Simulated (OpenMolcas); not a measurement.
## Multiconfigurational calculation, with input and output: Mn⁴⁺

Mn⁴⁺, among 5 point charges of −1.5 e at 1.82 Å, square pyramid (C4v), axial distortion 0.92, whose field is part of the energies. Computed at this level: state-averaged CASSCF, active space 3 electrons in the shell 3d, basis ANO-RCC-VDZP, DKH2 scalar Hamiltonian, spin-orbit coupling by RASSI with atomic mean-field integrals (OpenMolcas).

### The input
```
&GATEWAY
Coord
1

Mn 0.0 0.0 0.0
Basis=ANO-RCC-VDZP
Group=NoSym
NoMove
AngMom=0.0 0.0 0.0
AMFI
XField
5 Angstrom 0
1.820000 0.000000 0.000000 -1.500000
0.000000 1.820000 0.000000 -1.500000
-1.820000 0.000000 0.000000 -1.500000
0.000000 -1.820000 0.000000 -1.500000
0.000000 0.000000 1.674400 -1.500000
&SEWARD
&RASSCF
FileOrb=start.orb
Symmetry=1
Spin=4
nActEl=3 0 0
Inactive=9
Ras2=5
CIRoot=10 10 1
SDav=10
CIMx=300
Iter=120 100
PrWF=0.3
OrbListing=Nothing
MaxOrb=0
>>> COPY $Project.JobIph JOB001
&RASSCF
FileOrb=start.orb
Symmetry=1
Spin=2
nActEl=3 0 0
Inactive=9
Ras2=5
CIRoot=40 40 1
SDav=40
CIMx=300
Iter=120 100
PrWF=0.3
OrbListing=Nothing
MaxOrb=0
>>> COPY $Project.JobIph JOB002
&RASSI
NrOfJobIphs=2 10 40
1 2 3 4 5 6 7 8 9 10
1 2 3 4 5 6 7 8 9 10 11 12 13 14 15 16 17 18 19 20 21 22 23 24 25 26 27
28 29 30 31 32 33 34 35 36 37 38 39 40
IphNames
JOB001
JOB002
EJob
SpinOrbit
DIPRint=1.0
SOCoupling=1000.0
Subsets=2
Property=9
'ANGMOM' 1 'ANGMOM' 2 'ANGMOM' 3 'MLTPL  1' 1 'MLTPL  1' 2 'MLTPL  1' 3
'AMFI' 1 'AMFI' 2 'AMFI' 3
SOProperty=3
'ANGMOM' 1 'ANGMOM' 2 'ANGMOM' 3
```

The file start.orb holds starting orbitals from an earlier step. A driver script formed the levels outside the program, from RASSI's spin-orbit matrix and the active-space energies, averaged over the components of each term or state.

Hardware: 1 thread of Arm Neoverse V1, 24 GiB of memory available, shared host.

Launched with:
```bash
OMP_NUM_THREADS=1 MOLCAS_MEM=1689 MOLCAS_PROJECT=a pymolcas a.inp > a.log  # once for each step of the input, in one work folder
```

### Output (extracts)
```
--- SEWARD ---
Basis set label: MN.ANO-RCC...5S4P2D1F.

      Electronic valence basis set:
      ------------------
      Associated Effective Charge  25.000000 au
      Associated Actual Charge     25.000000 au
      Nuclear Model: Point charge

      Shell  nPrim  nBasis  Cartesian Spherical Contaminant
         s      21       5        X
         p      15       4        X
         d      10       2                 X
         f       6       1                 X
                  Relativistic Douglas-Kroll-Hess integrals:
                    - DKH order of Hamiltonian: 2
                    - DKH order of Properties : 0
                  Atomic mean-field integrals
--- RASSCF ---
Wave function specifications:
      -----------------------------

      Number of closed shell electrons          18
      Number of electrons in active shells       3
      Max number of holes in RAS1 space          0
      Max nr of electrons in RAS3 space          0
      Number of inactive orbitals                9
      Number of active orbitals                  5
      Number of secondary orbitals              20
      Spin quantum number                      1.5
      State symmetry                             1
Orbital specifications:
      -----------------------

      Symmetry species                           1
                                                 a
      Frozen orbitals                            0
      Inactive orbitals                          9
      Active orbitals                            5
      RAS1 orbitals                              0
      RAS2 orbitals                              5
      RAS3 orbitals                              0
      Secondary orbitals                        20
      Deleted orbitals                           0
      Number of basis functions                 34
      Number of CSFs                            10
      Number of root(s) required                10
      Iter CI   SX   CI       RASSCF       Energy    max ROT     max BLB   max BLB  Level Ln srch  Step   QN
          iter iter root      energy       change     param      element    value   shift minimum  type update
 Nr of preliminary CI iterations:   1
      Total energies have been shifted. Add                -1000.00 au
        1   1    8    0  -161.99627283    0.00E+00  -2.42E-01*   8  21 1 -5.97E-01*  0.00   0.00    SX    NO
        2   1    8    0  -162.39758348   -4.01E-01* -4.29E-02    9  22 1  2.09E-01*  0.00   0.00    SX    NO
        3   1    7    0  -162.41038650   -1.28E-02* -4.16E-02    8  21 1 -4.52E-02*  0.00   0.00    SX    NO
        4   1    7    0  -162.41243039   -2.04E-03*  3.60E-02    9  22 1  2.62E-02*  0.00   0.00    SX    NO
        5   1    7    0  -162.41282122   -3.91E-04*  1.45E-02    8  21 1 -1.32E-02*  0.00   0.58    LS   YES
        6   1    7    0  -162.41329628   -4.75E-04* -6.18E-03    9  22 1  2.87E-03*  0.00   1.05    QN   YES
        7   1    7    0  -162.41330817   -1.19E-05* -2.25E-03    8  21 1 -1.71E-03*  0.00   0.61    QN   YES
        8   1    5    0  -162.41331657   -8.40E-06* -2.36E-04   12  19 1  9.20E-05   0.00   1.00    QN   YES
        9   1    5    0  -162.41331659   -2.01E-08*  7.94E-05   12  19 1 -4.76E-05   0.00   0.67    QN   YES
       10   1    3    0  -162.41331660   -7.18E-09  -2.15E-06    9  12 1  5.43E-06   0.00   1.01    QN   YES
      Convergence after 10 iterations
       11   1    3    0  -162.41331660   -2.57E-11  -2.15E-06    9  12 1  1.94E-06   0.00   1.01    QN   YES
      Natural orbitals and occupation numbers for root  1
      sym 1:   1.000000   0.000000   0.000000   1.000000   1.000000
      Natural orbitals and occupation numbers for root  2
      sym 1:   0.071494   1.000000   0.071494   0.928506   0.928506
      Natural orbitals and occupation numbers for root  3
      sym 1:   0.928506   0.071494   1.000000   0.928506   0.071494
::    RASSCF root number  1 Total energy:  -1162.45464757
::    RASSCF root number  2 Total energy:  -1162.44575293
::    RASSCF root number  3 Total energy:  -1162.44575293
::    RASSCF root number  4 Total energy:  -1162.44115870
::    RASSCF root number  5 Total energy:  -1162.43376982
::    RASSCF root number  6 Total energy:  -1162.43372828
::    RASSCF root number  7 Total energy:  -1162.43372828
::    RASSCF root number  8 Total energy:  -1162.35874696
::    RASSCF root number  9 Total energy:  -1162.34294024
::    RASSCF root number 10 Total energy:  -1162.34294024
--- RASSCF ---
Wave function specifications:
      -----------------------------

      Number of closed shell electrons          18
      Number of electrons in active shells       3
      Max number of holes in RAS1 space          0
      Max nr of electrons in RAS3 space          0
      Number of inactive orbitals                9
      Number of active orbitals                  5
      Number of secondary orbitals              20
      Spin quantum number                      0.5
      State symmetry                             1
Orbital specifications:
      -----------------------

      Symmetry species                           1
                                                 a
      Frozen orbitals                            0
      Inactive orbitals                          9
      Active orbitals                            5
      RAS1 orbitals                              0
      RAS2 orbitals                              5
      RAS3 orbitals                              0
      Secondary orbitals                        20
      Deleted orbitals                           0
      Number of basis functions                 34
      Number of CSFs                            40
      Number of root(s) required                40
      Iter CI   SX   CI       RASSCF       Energy    max ROT     max BLB   max BLB  Level Ln srch  Step   QN
          iter iter root      energy       change     param      element    value   shift minimum  type update
 Nr of preliminary CI iterations:   1
      Total energies have been shifted. Add                -1000.00 au
        1   1    7    0  -162.28017793    0.00E+00  -1.23E-02   12  25 1 -9.22E-03*  0.00   0.00    SX    NO
        2   1    7    0  -162.28084320   -6.65E-04*  6.40E-03    8  21 1 -1.25E-02*  0.00   0.00    SX    NO
        3   1    7    0  -162.28093261   -8.94E-05*  4.78E-03    8  21 1  5.32E-03*  0.00   0.00    SX    NO
        4   1    6    0  -162.28095547   -2.29E-05*  3.69E-03    7  22 1 -2.77E-03*  0.00   0.00    SX    NO
        5   1    6    0  -162.28096319   -7.73E-06*  1.47E-03    7  22 1  1.50E-03*  0.00   0.60    LS   YES
        6   1    6    0  -162.28096956   -6.37E-06* -2.36E-04    9  20 1 -2.12E-04*  0.00   1.01    QN   YES
        7   1    6    0  -162.28096962   -6.25E-08*  8.63E-05    9  20 1  1.21E-04*  0.00   0.64    QN   YES
        8   1    4    0  -162.28096965   -2.79E-08* -4.09E-06   12  19 1 -1.64E-06   0.00   1.00    QN   YES
        9   1    4    0  -162.28096965   -1.14E-11   1.21E-06   12  19 1  6.81E-07   0.00   0.68    QN   YES
      Convergence after  9 iterations
       10   1    4    0  -162.28096965   -1.82E-12   1.21E-06    7  12 1 -4.55E-08   0.00   0.68    QN   YES
      Natural orbitals and occupation numbers for root  1
      sym 1:   0.894204   0.167826   0.346216   0.697550   0.894204
      Natural orbitals and occupation numbers for root  2
      sym 1:   0.242569   0.943340   0.398584   0.630078   0.785430
      Natural orbitals and occupation numbers for root  3
      sym 1:   0.943340   0.242569   0.398584   0.630078   0.785430
::    RASSCF root number  1 Total energy:  -1162.35637881
::    RASSCF root number  2 Total energy:  -1162.35451377
::    RASSCF root number  3 Total energy:  -1162.35451377
::    RASSCF root number  4 Total energy:  -1162.35349489
::    RASSCF root number  5 Total energy:  -1162.35062158
::    RASSCF root number  6 Total energy:  -1162.34942988
::    RASSCF root number  7 Total energy:  -1162.34750526
::    RASSCF root number  8 Total energy:  -1162.34712399
::    RASSCF root number  9 Total energy:  -1162.34712399
::    RASSCF root number 10 Total energy:  -1162.33104401
::    RASSCF root number 11 Total energy:  -1162.33104401
::    RASSCF root number 12 Total energy:  -1162.33035467
::    RASSCF root number 13 Total energy:  -1162.32815882
::    RASSCF root number 14 Total energy:  -1162.32305900
::    RASSCF root number 15 Total energy:  -1162.32087852
::    RASSCF root number 16 Total energy:  -1162.32087852
::    RASSCF root number 17 Total energy:  -1162.31518531
::    RASSCF root number 18 Total energy:  -1162.31518531
::    RASSCF root number 19 Total energy:  -1162.31480880
::    RASSCF root number 20 Total energy:  -1162.31167617
::    RASSCF root number 21 Total energy:  -1162.31137148
::    RASSCF root number 22 Total energy:  -1162.30970187
::    RASSCF root number 23 Total energy:  -1162.30970187
::    RASSCF root number 24 Total energy:  -1162.30733741
::    RASSCF root number 25 Total energy:  -1162.30556721
::    RASSCF root number 26 Total energy:  -1162.29648103
::    RASSCF root number 27 Total energy:  -1162.29648103
::    RASSCF root number 28 Total energy:  -1162.29176211
::    RASSCF root number 29 Total energy:  -1162.22999814
::    RASSCF root number 30 Total energy:  -1162.22958836
--- RASSI ---
SPIN-FREE ENERGIES:
  (Shifted by EMIN (a.u.) =      -1162.4546475693)

 SF State       Relative EMIN(au)   Rel lowest level(eV)    D:o, cm**(-1)      L_eff

     1             0.0000000000        0.0000000000              0.0000         3.0
     2             0.0088946364        0.2420353857           1952.1470         3.0
     3             0.0088946364        0.2420353857           1952.1470         3.0
     4             0.0134888659        0.3670507404           2960.4639         3.0
     5             0.0208777500        0.5681125196           4582.1365         2.9
     6             0.0209192876        0.5692428151           4591.2529         3.0
     7             0.0209192876        0.5692428151           4591.2529         3.0
     8             0.0959006055        2.6095884171          21047.7500         1.1
    11             0.0982687550        2.6740290475          21567.4988         4.0
    12             0.1001337974        2.7247794365          21976.8283         4.0
    13             0.1001337974        2.7247794365          21976.8283         4.0
    14             0.1011526794        2.7525046277          22200.4470         4.0
    15             0.1040259912        2.8306914260          22831.0661         4.1
    16             0.1052176887        2.8631191667          23092.6134         4.0
    17             0.1071423115        2.9154908205          23515.0193         4.0
    18             0.1075235776        2.9258655995          23598.6975         4.0
    19             0.1075235776        2.9258655995          23598.6975         4.0
    10             0.1117073325        3.0397113711          24516.9256         1.0
     9             0.1117073325        3.0397113711          24516.9256         1.0
    20             0.1236035640        3.3634243210          27127.8466         4.3
    21             0.1236035640        3.3634243210          27127.8466         4.3
    22             0.1242928962        3.3821820070          27279.1376         4.9
    23             0.1264887476        3.4419341680          27761.0713         4.6
    24             0.1315885662        3.5807073005          28880.3521         4.5
    25             0.1337690503        3.6400412963          29358.9130         2.9
    26             0.1337690503        3.6400412963          29358.9130         2.9
    27             0.1394622581        3.7949613728          30608.4277         4.7
    28             0.1394622581        3.7949613728          30608.4277         4.7
    29             0.1398387665        3.8052066874          30691.0617         1.7
    30             0.1429713972        3.8904499108          31378.5947         2.7
    31             0.1432760876        3.8987409598          31445.4665         4.2
    32             0.1449456951        3.9441732931          31811.9030         4.2
    33             0.1449456951        3.9441732931          31811.9030         4.2
    34             0.1473101599        4.0085136590          32330.8430         2.9
    35             0.1490803560        4.0566831488          32719.3562         4.8
    36             0.1581665412        4.3039308438          34713.5433         3.3
    37             0.1581665412        4.3039308438          34713.5433         3.3
    38             0.1628854596        4.4323391548          35749.2262         3.2
    39             0.2246494317        6.1130224563          49304.8512         3.0
    40             0.2250592056        6.1241729717          49394.7862         3.0
Eigenvalues of complex Hamiltonian:
   -----------------------------------
  (Shifted by EMIN (a.u.) =      -1162.4546475693)

 SO State       Relative EMIN(au)   Rel lowest level(eV)    D:o, cm**(-1)     J-value

     1            -0.0007595308        0.0000000000              0.0000         2.3
     2            -0.0007595308        0.0000000000              0.0000         2.3
     3            -0.0006079540        0.0041246126             33.2672         2.4
     4            -0.0006079540        0.0041246126             33.2672         2.4
     5             0.0069921093        0.2109328715           1701.2883         2.2
     6             0.0069921093        0.2109328715           1701.2883         2.2
     7             0.0085047763        0.2520946364           2033.2804         2.8
     8             0.0085047763        0.2520946364           2033.2804         2.8
     9             0.0094210120        0.2770266808           2234.3709         2.6
    10             0.0094210120        0.2770266808           2234.3709         2.6
    11             0.0101645649        0.2972597868           2397.5619         2.3
    12             0.0101645649        0.2972597868           2397.5619         2.3
    13             0.0127454642        0.3674896347           2964.0038         2.3
    14             0.0127454642        0.3674896347           2964.0038         2.3
    15             0.0133858154        0.3849144785           3104.5446         2.3
    16             0.0133858154        0.3849144785           3104.5446         2.3
    17             0.0189776999        0.5370774077           4331.8214         2.2
    18             0.0189776999        0.5370774077           4331.8214         2.2
    19             0.0194248665        0.5492454310           4429.9632         2.5
    20             0.0194248665        0.5492454310           4429.9632         2.5
    21             0.0212334741        0.5984601502           4826.9066         3.1
    22             0.0212334741        0.5984601502           4826.9066         3.1
    23             0.0213074146        0.6004721725           4843.1347         2.8
    24             0.0213074146        0.6004721725           4843.1347         2.8
    25             0.0226967832        0.6382788181           5148.0659         3.9
    26             0.0226967832        0.6382788181           5148.0659         3.9
    27             0.0233992753        0.6573946025           5302.2451         4.1
    28             0.0233992753        0.6573946025           5302.2451         4.1
    29             0.0955504579        2.6207282998          21137.5993         1.5
    30             0.0955504579        2.6207282998          21137.5993         1.5
    31             0.0956459516        2.6233268162          21158.5577         1.9
    32             0.0956459516        2.6233268162          21158.5577         1.9
    33             0.0974517887        2.6724661473          21554.8931         3.4
    34             0.0974517887        2.6724661473          21554.8931         3.4
    35             0.0991742682        2.7193372020          21932.9337         3.5
    36             0.0991742682        2.7193372020          21932.9337         3.5
    37             0.1007177114        2.7613364322          22271.6803         4.1
    38             0.1007177114        2.7613364322          22271.6803         4.1
    39             0.1016048824        2.7854775840          22466.3918         4.0
    40             0.1016048824        2.7854775840          22466.3918         4.0
    41             0.1029449999        2.8219440378          22760.5136         2.3
Weights of the five most important spin-orbit-free states for each spin-orbit state.

 SO State  Total energy (au)           Spin-free states, spin, and weights
 -------------------------------------------------------------------------------------------------------
    1        -0.000760       1 1.5  0.9260    3 1.5  0.0351    2 1.5  0.0351    4 1.5  0.0023    7 1.5  0.0004
    2        -0.000760       1 1.5  0.9260    3 1.5  0.0351    2 1.5  0.0351    4 1.5  0.0023    7 1.5  0.0004
    3        -0.000608       1 1.5  0.9556    4 1.5  0.0199    2 1.5  0.0111    3 1.5  0.0111    6 1.5  0.0008
    4        -0.000608       1 1.5  0.9556    4 1.5  0.0199    2 1.5  0.0111    3 1.5  0.0111    6 1.5  0.0008
    5         0.006992       2 1.5  0.4777    3 1.5  0.4777    1 1.5  0.0218    7 1.5  0.0095    6 1.5  0.0095
    6         0.006992       3 1.5  0.4777    2 1.5  0.4777    1 1.5  0.0218    7 1.5  0.0095    6 1.5  0.0095
    7         0.008505       3 1.5  0.4696    2 1.5  0.4696    1 1.5  0.0465    5 1.5  0.0053    4 1.5  0.0045
    8         0.008505       3 1.5  0.4696    2 1.5  0.4696    1 1.5  0.0465    5 1.5  0.0053    4 1.5  0.0045
    9         0.009421       2 1.5  0.4749    3 1.5  0.4749    1 1.5  0.0192    5 1.5  0.0189    4 1.5  0.0054
   10         0.009421       2 1.5  0.4749    3 1.5  0.4749    1 1.5  0.0192    5 1.5  0.0189    4 1.5  0.0054
   11         0.010165       3 1.5  0.4797    2 1.5  0.4797    6 1.5  0.0145    7 1.5  0.0145    5 1.5  0.0091
   12         0.010165       2 1.5  0.4797    3 1.5  0.4797    7 1.5  0.0145    6 1.5  0.0145    5 1.5  0.0091
```

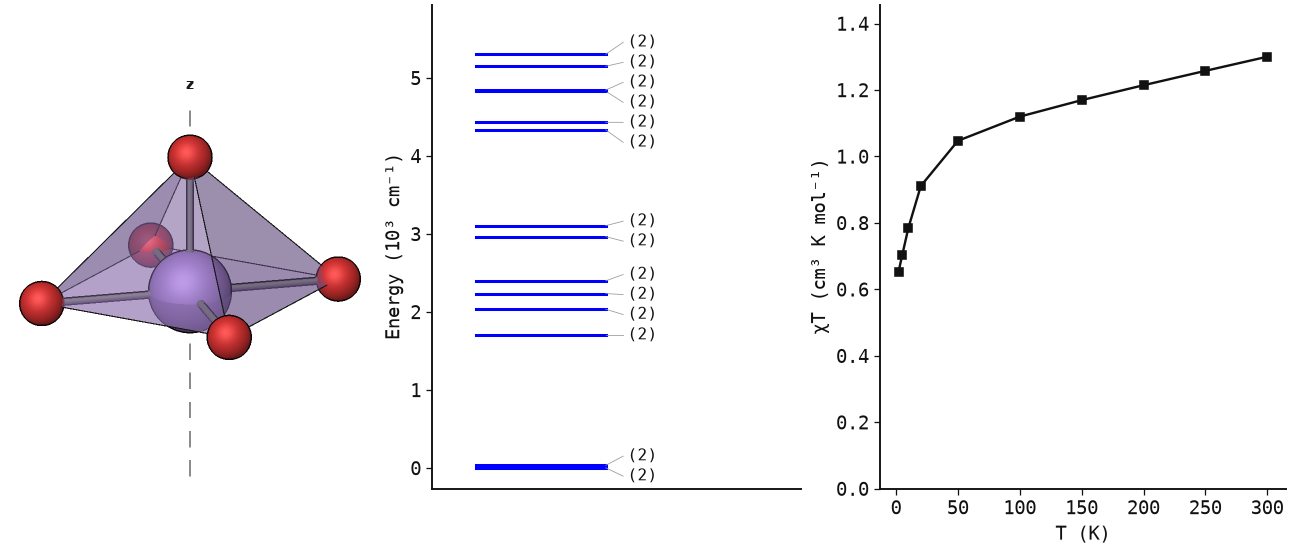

Mn⁴⁺ (3d³) among 5 point charges of −1.5 e at 1.82 Å, arranged as: square pyramid (C4v), axial distortion 0.92, with its levels and susceptibility. Labels give the representation in O, Td, D4 or D3 as the site allows (double group for half-integer spin) where it could be assigned and, in brackets, the degeneracy; spin-free states, where drawn, share the zero of the spin-orbit levels. Powder susceptibility by Van Vleck's formula. The ground level is a Kramers doublet, 100 % from states of spin multiplicity 4. Its principal g values are 1.60, 2.94 and 2.94, easy-plane. The next level lies at 33 cm⁻¹. χT is 0.653 cm³ K mol⁻¹ at 2 K and 1.30 at 300 K, an effective moment of 3.22 μB.

### Summary

- outcome: converged
- energy of the lowest spin-free term: −1162.45465 hartree
- energy of the lowest spin-orbit level: −1162.45541 hartree
- largest spread among components of a term: 0.0 cm⁻¹
- wall time: 11 s

### Remarks

Without dynamic correlation the splittings between terms come out too large, often by 20 to 50 %. Caveats: point charges lack covalency, field too small at true ligand charges.
